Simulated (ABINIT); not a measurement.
# SiO₂: electron bands

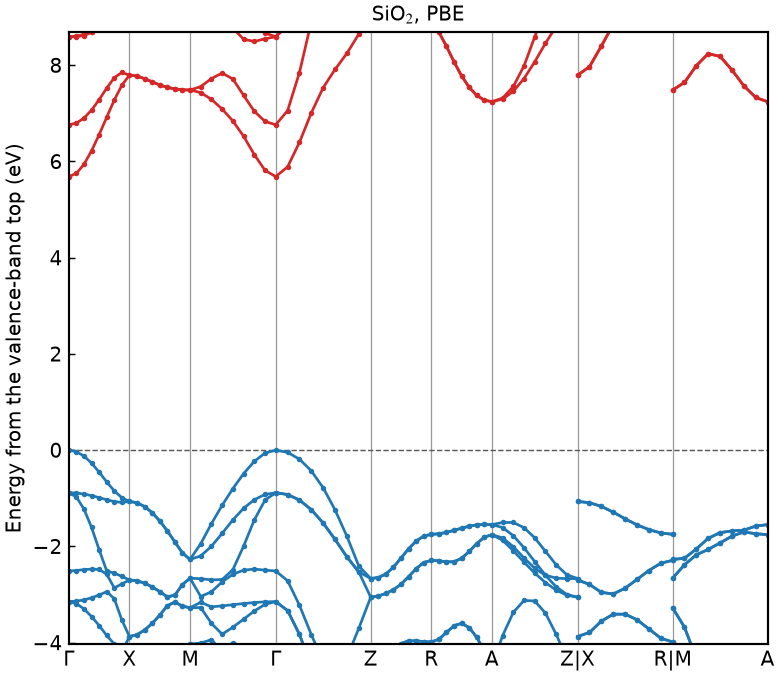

Stishovite (SiO₂) (space group P4₂/mnm, No. 136); a = 4.177 Å and c = 2.665 Å. These bands were computed with PBE in ABINIT (a plane-wave cutoff of 980 eV). Dots are the computed points. Zero is the top of the valence band.

Both band edges lie at Γ on this path. The gap is 5.69 eV and direct on this path, to within 0.01 eV. PBE as a rule gives too small a gap, so the measured one is probably larger.

| point | highest filled (eV) | lowest empty (eV) | difference (eV) |
| --- | --- | --- | --- |
| Γ | 0.00 | 5.69 | 5.69 |
| X | −1.07 | 7.79 | 8.86 |
| M | −2.27 | 7.49 | 9.76 |
| Z | −2.67 | 9.15 | 11.81 |
| R | −1.75 | 8.83 | 10.58 |
| A | −1.55 | 7.24 | 8.79 |

Some of these levels lie outside the frame of the plot.

Measured cost of this study's runs, whether or not they are used above (ABINIT, PBE, SiO2, 6 atoms, cutoff 36 Ha), all on 8 MPI ranks of Arm Neoverse V1, shared host:

| run | k-mesh | wall time |
| --- | --- | --- |
| SCF | 6×6×8 | 23 s |
| bands | – | 18 s |

Each time is that of one step. Some steps read the files of earlier runs, which need not all be listed here.
